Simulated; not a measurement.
# Phonon dispersion of EuS by LDA+U, PBEsol+U and PBE+D3(BJ)+U

EuS, cubic, space group Fm3̄m (No. 225). Each set was computed at the lattice constants that its functional gives at zero pressure. All runs share their settings: phonons by linear response on a 4 × 4 × 4 mesh of wavevectors (a plane-wave cutoff of 420 eV and 12 × 12 × 12 k-points).

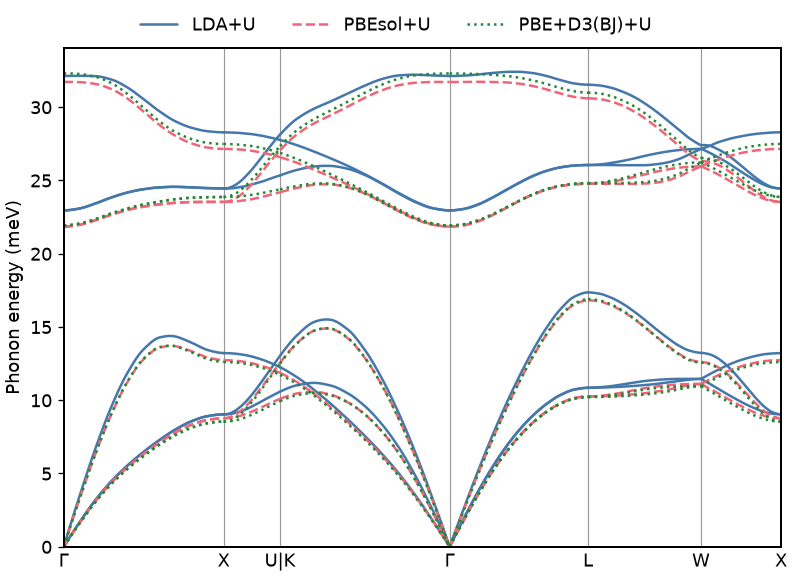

| functional | lattice constants | highest frequency on the path |
| --- | --- | --- |
| LDA+U | a = 5.800 Å | 32.4 meV |
| PBEsol+U | a = 5.874 Å | 31.7 meV |
| PBE+D3(BJ)+U | a = 5.904 Å | 32.3 meV |

The highest frequency is 32.4 meV with LDA+U and 31.7 meV with PBEsol+U, 2.1 % apart. At X the lowest branch lies at 9.0 meV (LDA+U), 8.8 meV (PBEsol+U) and 8.5 meV (PBE+D3(BJ)+U).

The run is spin-polarised and ferromagnetic; other magnetic orders weren't compared here.

What the underlying runs cost (DFPT phonons, EuS, 2 atoms, k-mesh 12×12×12, cutoff 420 eV, q-mesh 4×4×4), on shared hosts:

| level | hardware | wall time |
| --- | --- | --- |
| LDA+U, spin-polarised | 8 threads of Arm Neoverse N1 | 14 min |
| PBEsol+U, spin-polarised | 4 threads of Intel Xeon 6975P-C (Granite Rapids) | 6.1 min |
| PBE+U+D3(BJ), spin-polarised | 4 threads of Arm Neoverse N1 | 25 min |
